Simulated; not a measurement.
Nb2O5

```yaml
crystal:
  lattice:
    - [-3.00701, 2.57772, -0.06637]
    - [3.04431, 2.62172, 0.00803]
    - [-0.36535, -2.54447, -4.98242]
  atoms:
    - { symbol: Nb, position: [0.22978, 0.14434, 0.29285] }
    - { symbol: Nb, position: [0.84292, 0.93785, 0.70296] }
    - { symbol: O, position: [0.27215, 0.77876, 0.49346] }
    - { symbol: O, position: [0.79897, 0.98621, 0.36385] }
    - { symbol: O, position: [0.89564, 0.27206, 0.03872] }
    - { symbol: O, position: [0.24405, 0.85171, 0.96911] }
    - { symbol: O, position: [0.62848, 0.44107, 0.63906] }
```

Space group P1; a structure from a database of computed crystals, not necessarily the ambient phase; changed on purpose from its base cell (all atoms moved at random (sigma 0.03 A a component), cell strained at random (sigma 0.01)); not relaxed (largest force 1.7 eV/Å); computed pressure about 7 GPa in this cell.

Method: DFT r2SCAN, scalar-relativistic, plane waves, PAW.

The density is the valence pseudo-density of a PAW calculation; it isn't the true density close to the nuclei.

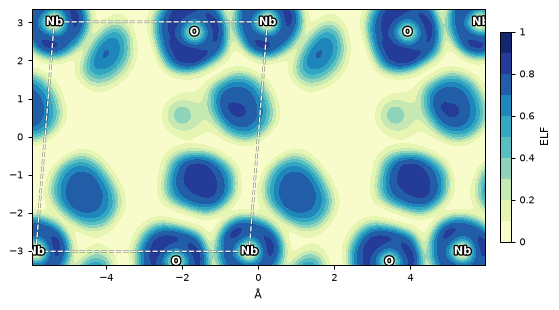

Figure 1. Electron localisation function on the (110) plane of the conventional cell.

**What does the map show?**

- The section cuts through Nb and O sites.
- Atoms just off the plane (Nb, 0.9 Å away and O, 0.6 Å away) can leave unmarked features too.
- Nb–O (1.95 Å): the ELF peaks at about 0.80 in the valence shell of O, 0.6 Å from its nucleus, and drops to about 0.30 between the two atoms (no shared electron pair shows on this line).
- The features right at Nb lie inside the PAW spheres, where the map follows smoothed inner orbitals and isn't to be read closely.

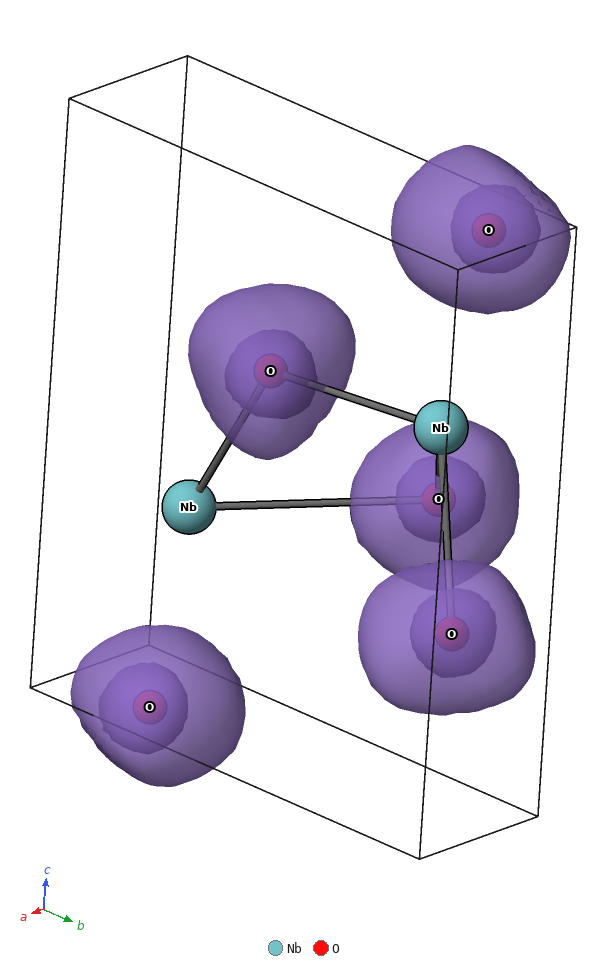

Figure 2. Isosurface of the ELF at 0.75 (purple), seen slightly off an axis. Core shells and regions of very low density are left out. Sticks mark near contacts.

**Where are the electrons localised?**

The ELF exceeds this value in five regions wrapped around O (the valence shell of each), counted in one cell of 7 atoms. Any copies at cell faces, edges or corners count once.


Nb–O (1.81 Å): the ELF peaks at about 0.80 in the valence shell of O, 0.5 Å from its nucleus, and drops to about 0.35 between the two atoms. Nb–O (1.91 Å): the ELF peaks at about 0.80 in the valence shell of O, 0.6 Å from its nucleus, and drops to about 0.30 between the two atoms.

**Does the calculation make it a metal, or give it a gap?**

It is gapped, with a Kohn–Sham gap of 2.1 eV on the k-point mesh (the band edges may lie off the mesh, which would make the gap smaller).

The r2SCAN single point behind this (7 atoms in its input) needed 72 s of wall time on 2 threads of Arm Neoverse V2, with a peak memory of 0.81 GiB. Launch command: `dft run input.yaml --threads 2 --pin off --max-ram 5120MiB --backend cpu --events-out ev --progress --plain --runs-dir out`. The host was shared, and the program was a development build.
